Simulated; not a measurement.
# Run report: CH4AlBS, single-point calculation

System: CH4AlBS.
Method: RKS PBE0-D4/def2-TZVPP.

The geometry comes from this level: PBE0-D4/def2-TZVP.

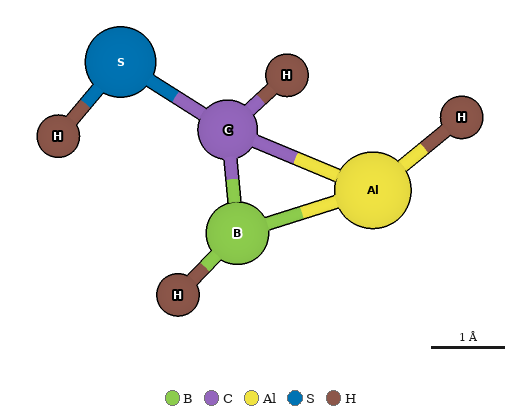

*The structure (ball-and-stick view, seen at a tilt). Sticks mark near contacts.*

Input file:
```yaml
crystal:
  periodic: [false, false, false]
  atoms:
    - {symbol: B, position_ang: [-0.469170, 0.715567, -0.767169]}
    - {symbol: C, position_ang: [0.046410, -0.344840, 0.102586]}
    - {symbol: Al, position_ang: [0.289377, 1.731413, 0.711483]}
    - {symbol: S, position_ang: [-0.009203, -2.090973, -0.134536]}
    - {symbol: H, position_ang: [-1.031661, 0.667353, -1.809129]}
    - {symbol: H, position_ang: [1.026543, 1.982207, 2.091718]}
    - {symbol: H, position_ang: [0.569642, -0.230408, 1.077234]}
    - {symbol: H, position_ang: [-0.649398, -2.052795, -1.313338]}
basis:
  gaussian: {orbitals: def2-TZVPP}
hamiltonian: {xc: pbe0, dispersion: d4}
output: {orbitals: {seedname: orbitals}}
```

Machine: 2 threads of Arm Neoverse V1, 95 GiB of memory available, shared host.

Run as:
```bash
dft run in.yaml --threads 2 --pin off --events-out ev --progress --plain --max-ram 4352MiB
```

Log:
```
Functional definition: PBE0
  name "PBE0"
  cite "Adamo & Barone, J. Chem. Phys. 110, 6158 (1999) doi:10.1063/1.478522"
  cite "Perdew, Burke & Ernzerhof, Phys. Rev. Lett. 77, 3865 (1996) doi:10.1103/PhysRevLett.77.3865"
  parent pbe
  parameter a = 0.25
  parameter kappa = 0.804
  parameter beta = 0.06672455060314922
  exchange = (1 - a)*pbe_x(kappa = kappa, mu = beta*pi^2/3) + a*exact_x
  correlation = pbe_c(beta = beta)
1200 factors; their error is unknown
mean field evaluation 1: about -19191.7011 eV, gradient 5.6e1 eV
mean field evaluation 2: about -19153.8286 eV, gradient 1.1e2 eV
mean field evaluation 4: about -19200.4280 eV, gradient 9.3e0 eV
mean field evaluation 8: about -19200.7111 eV, gradient 2.5e-1 eV
mean field evaluation 16: about -19200.7311 eV, gradient 1.0e-4 eV
mean field -19200.73110355 eV, -705.6138533326 hartree, gradient 2.6e-5 eV, S^2 0.000000; 0 other end points of the search recorded, 0 dependent functions left out
reference -19200.73113506 eV, -705.6138544906 hartree; 22, 22 occupied and 180, 180 virtual orbitals, 1200 factors
Total energy: -19200.87867112 eV, -705.6192763407 hartree
```

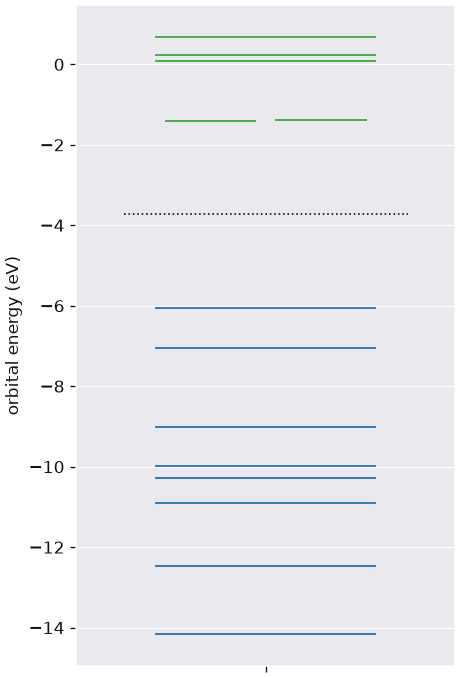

*Orbital energies near the frontier; the dotted line parts filled from empty levels, and levels within 0.02 eV of each other stand side by side.*

Highest filled −6.06 eV, lowest empty −1.40 eV, 4.66 eV apart.

Key numbers:

```csv
quantity,value
outcome,converged
total energy,−19200.8787 eV
mean-field energy,−19200.7311 eV
dispersion energy,−0.1475 eV
SCF solution under orbital rotations,stable
HOMO,−6.06 eV
LUMO,−1.40 eV
wall time,4 s (CPU time 7.8 s)
peak memory,0.41 GiB
```
